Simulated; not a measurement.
Single-point calculation of NaMoO₂

The run: single-point calculation of NaMoO₂ (R-3m, 4 atoms in the cell). Method and program: DFT, PBEsol, PAW with the program's default frozen-core files, scalar-relativistic, spin-polarised.

The structure derives from a Materials Project entry. It belongs to a series of runs on one base structure; here: total moment held at 0.2 μB, PAW files. Figures and captions count atoms from 1; the log counts them from 0 in places.

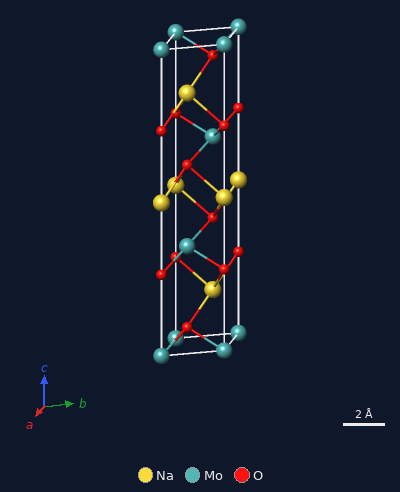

The input geometry (ball-and-stick view of the cell 3 times as large as that of the calculation, set on its symmetry axes, seen slightly off an axis). An atom can appear more than once, as a periodic image. Near neighbours in the periodic cell (some may lie outside the picture): Na has 6 O at 2.42 Å; Mo has 6 O at 2.15 Å; O has 3 Mo at 2.15 Å and 3 Na at 2.42 Å.

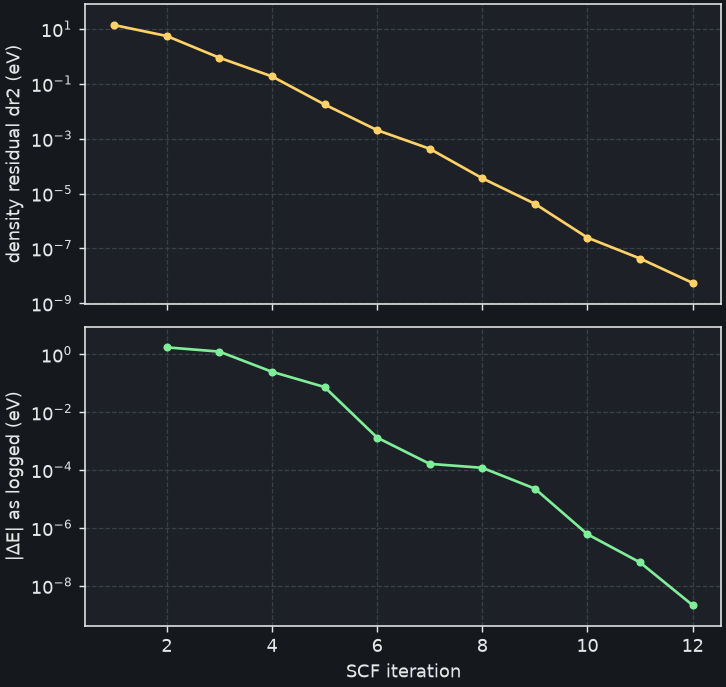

Convergence of the self-consistent field: density residual dr2 and size of the energy change against the SCF iteration. The residual falls at every step.

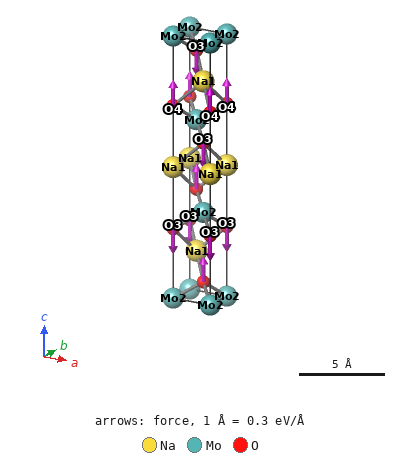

Forces on the atoms as pink arrows (ball-and-stick view of the cell 3 times as large as that of the calculation, set on its symmetry axes, seen slightly off an axis; atoms are numbered from 1 in the order of the input). The largest act on O3, O4 (0.46 eV/Å). The geometry is not a stationary point of this energy.

The input and output of the run follow.

Input file:
```yaml
crystal:
  lattice:
    - [1.616775398, 0.9334457113, 5.2193168099]
    - [-1.616775398, 0.9334457113, 5.2193168099]
    - [0.0, -1.8668914225, 5.2193168099]
  atoms:
    - { symbol: Na, position: [0.5, 0.5, 0.5] }
    - { symbol: Mo, position: [0.0, 0.0, 0.0], spin: 0.2 }
    - { symbol: O, position: [0.26510395, 0.26510395, 0.26510395] }
    - { symbol: O, position: [0.73489605, 0.73489605, 0.73489605] }
magnetization:
  spin_polarized: true
  initial_magnetization: 0.2
  spin_locking: { lock_magnetization: hard }
kpoints:
  mp_grid: { grid: [9, 9, 9] }
scf:
  occupations: { method: fermi_dirac, width: 0.05 }
  lower_state_search: "off"
hamiltonian:
  xc: pbesol
  pseudopotentials: { kind: paw }
output:
  forces: true
  stress: true
  eigenvalues: true
```

Command:
```bash
dft run input.yaml --threads 2 --pin off --max-ram 6144MiB --backend cpu --events-out ev --progress --plain --runs-dir out
```

Output:
```
Warning: output.stress: scf.convergence.dr2_threshold = 1e-7 eV (the SCF's general default) is looser than the 4e-10 eV advised for a printed stress (1e-10 eV for each atom of the cell: 4). What an SCF threshold leaves in a stress goes as its square root, and in the free energy as the threshold itself, and one threshold admits the most on a small cell: of the crystals measured, under no hybrid functional and no lock of the moments, on runs that ended without the residual-converged pass, on stresses that held no estimate of that error, the worst erred by over 100 MPa in a component at 1e-7 eV an atom and by under 5 at 1e-10. Set scf.convergence.dr2_threshold to 4e-10 eV or tighter. The threshold is an SCF's pass mark: one that does not reach it within its budget of iterations ends unconverged, or closes short of it on a stop that the run arms, and scf.convergence.dr2_threshold's page says what that costs each kind of run
basis.fft_grid_basis auto: the FFT boxes are laid along the combinations [[1, 0, -1], [0, 1, -1], [0, 0, 1]] of the cell's own vectors, 3.234, 3.234 and 5.543 Å long. The dense box has 24×24×40 points. Along the cell's own vectors, as sized, it would have 40×40×40, 2.78 times as many. Of the 12 symmetry operations that the crystal satisfies within crystal.symmetry.tolerance (time reversal apart; of a slab, those that keep its plane) the dense box along the cell's own vectors carries 12, and the one as laid loses 8 of those. basis.fft_grid_basis: typed keeps the cell's own vectors: state it where this run's energies or levels are differenced outside the engine with another run's, or held beside a run that keeps those vectors.
Engine: dft, aarch64-unknown-linux-gnu
Pseudopotentials: kind: paw
Pseudopotential: Na, paw, valence charge 9, recommended cutoff 420 eV (normal), Na.paw
Pseudopotential: Mo, paw, valence charge 14, recommended cutoff 420 eV (normal), Mo.paw
Pseudopotential: O, paw, valence charge 6, recommended cutoff 420 eV (normal), O.paw
Functional definition: PBEsol
  exchange = pbesol_x
  correlation = pbesol_c
Crystal: 4 atoms, lattice volume = 47.261 Å³
Basis set: ecut = 420 eV, 923 PW (Γ), FFT grids on a1−a3, a2−a3, a3, exchange–correlation on 48×48×80 points (8 copies of the dense FFT grid, shifted against one another)
Bands: 22, of which v1, the nominal top of the filled ones, is band 18 counted from 1 (17 counted from 0)
Symmetry: 12 space group operations
Space group: R-3m (ITA 166), of the structure as read, at distance tolerance 3.6e-5 Å
Magnetic group: BNS 166.97 (UNI 1327), of the structure as read, at distance tolerance 3.6e-5 Å
k-points: 85 of 729
Non-local potential: Na, projectors of the file, l = 0: 3, l = 1: 2, l = 2: 1
Non-local potential: Mo, projectors of the file, l = 0: 3, l = 1: 2, l = 2: 2, l = 3: 1
Non-local potential: O, projectors of the file, l = 0: 2, l = 1: 2, l = 2: 1
PAW form: soft (Blöchl's): semilocal exchange-correlation on the pseudo side does not see the compensation charge
PAW frozen core: Na, regenerated for the run's functional, and the local potential with it (the file was generated under x = pbe(κ = 0.804, μ = 0.2195149727645171), c = pbe(β = 0.06672455060314922))
PAW frozen core: Mo, regenerated for the run's functional, and the local potential with it (the file was generated under x = pbe(κ = 0.804, μ = 0.2195149727645171), c = pbe(β = 0.06672455060314922))
PAW frozen core: O, regenerated for the run's functional, and the local potential with it (the file was generated under x = pbe(κ = 0.804, μ = 0.2195149727645171), c = pbe(β = 0.06672455060314922))
PAW one-centre angular grid: Na, 110 points (default); XC on 64 Gauss nodes
PAW one-centre angular grid: Mo, 590 points (default); XC on 64 Gauss nodes
PAW one-centre angular grid: O, 110 points (default); XC on 64 Gauss nodes
Initial density: superposition of atomic densities (chi_scale 0.1, normalization cell, long waves kept (reshape's long-wave potential 0.17 eV rms))
Starting moments: Σ|m| = 0.2 μB on 1 of 4 sites
Initial wavefunctions: pseudopotential atomic-orbital guess
Functional: x = pbesol(κ = 0.804, μ = 0.12345679012345678), c = pbesol(β = 0.046)
SCF iter   1: F=—  HF=-7498.936613 eV  |F-HF|=—  |Δ(HF+E_count)|=         —  Δρ=6.10e-2 (↑6.10e-2 ↓5.72e-2)  dr2=1.39e1  dr2_m=5.74e-3  M=0.200 μB ∫|m|=0.200 μB  β_m=0.30  ethr=3.10e-3  ⟨swp⟩=5.4  Hψ=14537  notcnv=0
preconditioner: auto → Kerker (q_TF=auto, 2.595 Å⁻¹)  [metal: Δε(μ)=0.016 eV  Ē_g=11.131 eV  σ=0.050 eV  W_gap=0.08  n_scr=16 (ndim 8)  ℏωp=23.5 eV  f_vac=0.000  D(μ)=2.39/eV (n_scr^D=28)]
spin=Collinear: Kerker preconditioning applied to the charge; magnetization (m = ρ↑ − ρ↓) channel mixes plain (no charge-response kernel on spin).
SCF iter   2: F=—  HF=-7497.195433 eV  |F-HF|=—  |Δ(HF+E_count)|=    1.74e0  Δρ=3.81e-2 (↑3.81e-2 ↓3.71e-2)  dr2=5.56e0  dr2_m=2.20e-3  M=0.200 μB ∫|m|=0.200 μB  β_m=0.50  ethr=3.10e-3  ⟨swp⟩=2.9  Hψ=8582  notcnv=0
SCF iter   3: F=—  HF=-7495.951192 eV  |F-HF|=—  |Δ(HF+E_count)|=    1.24e0  Δρ=1.30e-2 (↑1.30e-2 ↓1.26e-2)  dr2=8.94e-1  dr2_m=2.68e-4  M=0.200 μB ∫|m|=0.200 μB  β_m=0.58  ethr=3.10e-3  ⟨swp⟩=2.6  Hψ=7842  notcnv=0
SCF iter   4: F=—  HF=-7495.702125 eV  |F-HF|=—  |Δ(HF+E_count)|=   2.49e-1  Δρ=6.44e-3 (↑6.44e-3 ↓5.98e-3)  dr2=1.87e-1  dr2_m=1.48e-4  M=0.200 μB ∫|m|=0.201 μB  β_m=0.77  ethr=2.56e-3  ⟨swp⟩=2.1  Hψ=5291  notcnv=0
SCF iter   5: F=—  HF=-7495.628250 eV  |F-HF|=—  |Δ(HF+E_count)|=   7.39e-2  Δρ=3.04e-3 (↑2.98e-3 ↓3.04e-3)  dr2=1.77e-2  dr2_m=1.48e-5  M=0.200 μB ∫|m|=0.201 μB  β_m=0.89  ethr=5.35e-4  ⟨swp⟩=2.5  Hψ=6250  notcnv=0
SCF iter   6: F=—  HF=-7495.626933 eV  |F-HF|=—  |Δ(HF+E_count)|=   1.32e-3  Δρ=9.43e-4 (↑9.43e-4 ↓8.19e-4)  dr2=2.05e-3  dr2_m=3.68e-6  M=0.200 μB ∫|m|=0.202 μB  β_m=0.83  ethr=5.05e-5  ⟨swp⟩=2.9  Hψ=6564  notcnv=0
SCF iter   7: F=—  HF=-7495.626770 eV  |F-HF|=—  |Δ(HF+E_count)|=   1.63e-4  Δρ=3.46e-4 (↑3.46e-4 ↓3.15e-4)  dr2=4.29e-4  dr2_m=4.88e-7  M=0.200 μB ∫|m|=0.202 μB  β_m=0.91  ethr=5.85e-6  ⟨swp⟩=2.0  Hψ=5661  notcnv=0
SCF iter   8: F=—  HF=-7495.626889 eV  |F-HF|=—  |Δ(HF+E_count)|=   1.19e-4  Δρ=1.21e-4 (↑1.21e-4 ↓1.20e-4)  dr2=3.61e-5  dr2_m=3.22e-9  M=0.200 μB ∫|m|=0.202 μB  β_m=0.96  ethr=1.23e-6  ⟨swp⟩=2.0  Hψ=4928  notcnv=0
SCF iter   9: F=—  HF=-7495.626912 eV  |F-HF|=—  |Δ(HF+E_count)|=   2.27e-5  Δρ=3.69e-5 (↑3.68e-5 ↓3.69e-5)  dr2=4.23e-6  dr2_m=1.85e-9  M=0.200 μB ∫|m|=0.202 μB  β_m=0.98  ethr=1.03e-7  ⟨swp⟩=2.1  Hψ=4987  notcnv=0
SCF iter  10: F=—  HF=-7495.626913 eV  |F-HF|=—  |Δ(HF+E_count)|=   6.01e-7  Δρ=1.19e-5 (↑1.19e-5 ↓1.16e-5)  dr2=2.46e-7  dr2_m=6.16e-10  M=0.200 μB ∫|m|=0.202 μB  β_m=0.99  ethr=1.21e-8  ⟨swp⟩=2.0  Hψ=5743  notcnv=0
iter 11 did not close the SCF: its close was put off for a magnetic moment that had not settled (scf_convergence_deferred on its scf_iter line)
SCF iter  11: F=-7495.626913 eV  HF=-7495.626913 eV  |F-HF|=2.60e-8  |Δ(HF+E_count)|=   6.37e-8  Δρ=5.11e-6 (↑5.11e-6 ↓5.11e-6)  dr2=4.27e-8  dr2_m=4.85e-11  M=0.200 μB ∫|m|=0.202 μB  β_m=0.96  ethr=2.86e-10  ⟨swp⟩=4.9  Hψ=14212  notcnv=0
SCF iter  12: F=-7495.626913 eV  HF=-7495.626913 eV  |F-HF|=3.08e-9  |Δ(HF+E_count)|=   2.12e-9  Δρ=1.90e-6 (↑1.83e-6 ↓1.90e-6)  dr2=5.51e-9  dr2_m=1.08e-11  M=0.200 μB ∫|m|=0.202 μB  ethr=1.22e-10  ⟨swp⟩=2.0  Hψ=11978  notcnv=0
SCF 1 converged in 12 iterations: F = -7495.626913 eV  dr2 = 5.51e-9
  greatest PAW one-centre occupation: 0.999 electrons in one spin orbital (limit 2), on the Na atom at site 0 (counted from 0), in its partial waves of l = 0
SCF converged after 12 iterations
Stability checked in part: among states of this total moment the steps that led to this state did not find it unstable. No probe was made; neither looks for a lower state of another moment (fixed_total_moment; see scf.lower_state_search)
Magnetization: 0.2000 μB (17.6000 up, 17.4000 down)
Absolute magnetization: 0.2024 μB (∫|ρ↑−ρ↓|, with the PAW one-centre terms)
Spin contamination: 0.0016 ħ² per cell (⟨S²⟩ above its minimum at these occupations)
Per-site moments (μB) at R_I (Å): [(5.784075117998092e-6, 0.9986393904351114), (0.11143569286916441, 0.8872699039635176), (0.014858843004236748, 0.8872699039635176), (0.014858843004236847, 0.8872699039635178)]
Free energy (F): -7495.626913 eV
Harris-Foulkes:  -7495.626913 eV  (|F-HF|=3.08e-9)
Internal energy: -7495.603843 eV  (E = F + TS)
E sigma→0 (E₀):  -7495.615378 eV
Entropy (-TS):   -0.023070 eV (-5.768 meV/atom)
Fermi energy:    12.174068 (↑ 12.195182, ↓ 12.152954) eV
--- Per-component energies (eV) ---
  E_band       = -316.900296
  E_kinetic    = 907.707686
  E_local      = -2776.359710  (includes V_loc(G=0)·N_el)
  E_nonlocal   = 357.982403
  E_hartree    = 955.382785
  E_xc         = -364.720838
  E_vxc        = -462.828476  (∫ρ·V_xc dr)
  E_paw        = -3701.135285  (= ΣΔE_a)
  E_vpaw       = -254.171999  (= ΣTr[D̂ρ^β])
  E_aug_tail   = 0.004794  (compensation charges beyond the density's cutoff)
  E_ewald      = -2874.800245
  E_core_change = 0.334569  (= ΣΔE_core)
  E_smearing   = -0.023070  (= −TS)
  E_closure    = 0.000000  (closes the sum)
  Σ components = -7495.626913   (vs F -7495.626913, Δ=0.00e0)
--- Forces (eV/Å), atoms counted from 1 ---
  atom   1  Na     0.00000000     0.00000000     0.00000000
  atom   2  Mo     0.00000000     0.00000000     0.00000000
  atom   3  O     -0.00000000    -0.00000000    -0.46457104
  atom   4  O      0.00000000     0.00000000     0.46457104
  max |Σ_I F_I| component: 4.63e-18 eV/Å
--- Stress (GPa, compression-positive) ---
      -20.118629       0.000000       0.000000
        0.000000     -20.118629       0.000000
        0.000000       0.000000       3.562690
  P = ⅓ Tr σ = -12.2249 GPa (-122.249 kbar)
--- Band table (eV; the first three rows and the last of 170) ---
  k-point 0 ↑: bands = ["-49.9833", "-39.9540", "-24.0548", "-24.0548", "-23.9524", "-12.1117", "-11.9977", "-11.9977", "-8.2517", "-6.9371", "4.4208", "5.1130", "5.1130", "7.9450", "7.9777", "7.9777", "11.1550", "11.1550", "12.4770", "13.4879", "15.2713", "15.2713"]
  k-point 1 ↑: bands = ["-49.9793", "-39.9529", "-24.1012", "-24.0643", "-23.9426", "-12.1059", "-12.0173", "-12.0011", "-8.1310", "-7.0091", "4.6027", "5.1137", "5.2227", "7.4010", "7.7741", "8.0052", "11.2328", "11.4144", "12.5713", "13.8471", "14.9477", "15.2481"]
  k-point 2 ↑: bands = ["-49.9694", "-39.9499", "-24.2167", "-24.0880", "-23.9175", "-12.0911", "-12.0650", "-12.0098", "-7.8411", "-7.1676", "4.8868", "5.3551", "5.4802", "6.3412", "7.4122", "8.0196", "11.2840", "11.9184", "12.5873", "14.0285", "15.2409", "15.5604"]
  k-point 84 ↓: bands = ["-49.8742", "-39.9530", "-23.9690", "-23.9319", "-23.8651", "-12.1244", "-12.0163", "-12.0011", "-7.9435", "-7.1426", "5.0032", "5.3046", "5.3185", "7.1497", "7.4667", "7.7393", "11.3547", "11.5905", "12.4427", "14.4452", "15.3591", "16.1860"]
```

Summary:

| quantity | value |
| --- | --- |
| outcome | converged |
| space group (tolerance 0.01 Å) | R-3m (166) |
| electrons treated | 35 |
| free energy | −7495.6269 eV |
| Fermi energy | 12.174 eV |
| net moment of the cell | 0.20 μB |
| integrated absolute moment | 0.20 μB |
| pressure | −12.22 GPa |
| largest force (length of the vector) | 0.465 eV/Å |
| hardware | 2 threads of Arm Neoverse V1, 24 GiB of memory available, shared host |
| wall time | 6.7 s (CPU time 13 s) |
| peak memory | 0.41 GiB |

Notes:

Warnings of the run: the SCF threshold is looser than advised for the printed stress.
